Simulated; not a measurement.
# How the atoms of La₃Al vibrate

La₃Al (space group Pm3̄m, No. 221); a = 4.884 Å. The arrows show how the atoms move in two of the vibrations at the zone centre; half a period later all arrows turn round. Modes computed with PBEsol by linear response on a 2 × 2 × 2 mesh of wavevectors, at the computed lattice constants.

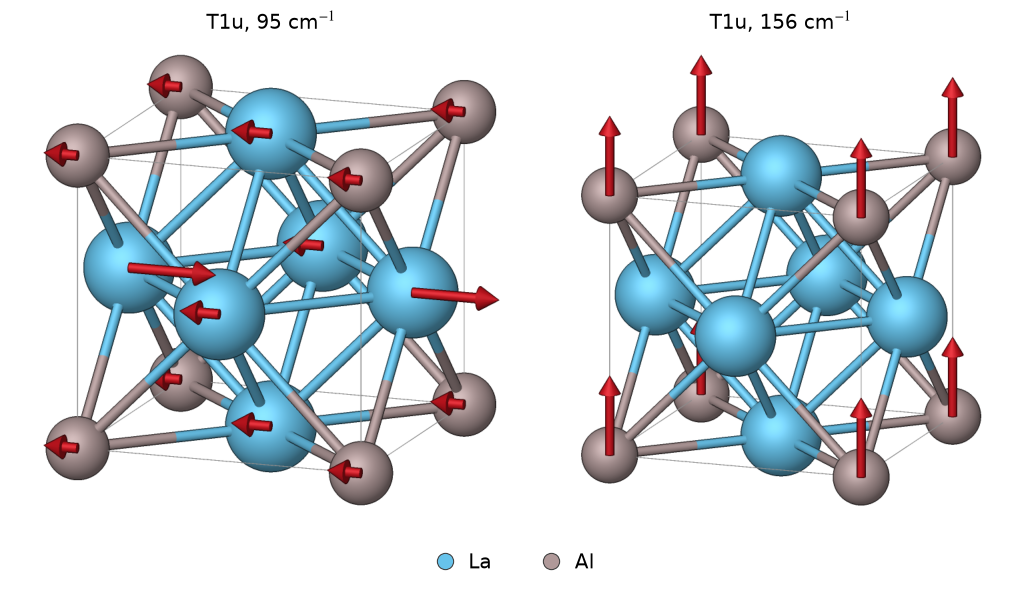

The T1u mode at 95 cm⁻¹ is threefold, so the motion can also point elsewhere; in it La has 98 % of the kinetic energy. The T1u mode at 156 cm⁻¹ is threefold, so the motion can also point elsewhere; in it Al has 92 % of the kinetic energy.

Whether La₃Al takes this structure at room conditions isn't tested here.

Measured cost: 4.9 min on 2 threads of Intel Xeon Platinum 8488C (Sapphire Rapids), shared host (DFPT phonons, PBEsol, La3Al, 4 atoms, k-mesh 8×8×8, cutoff 420 eV, q-mesh 2×2×2).
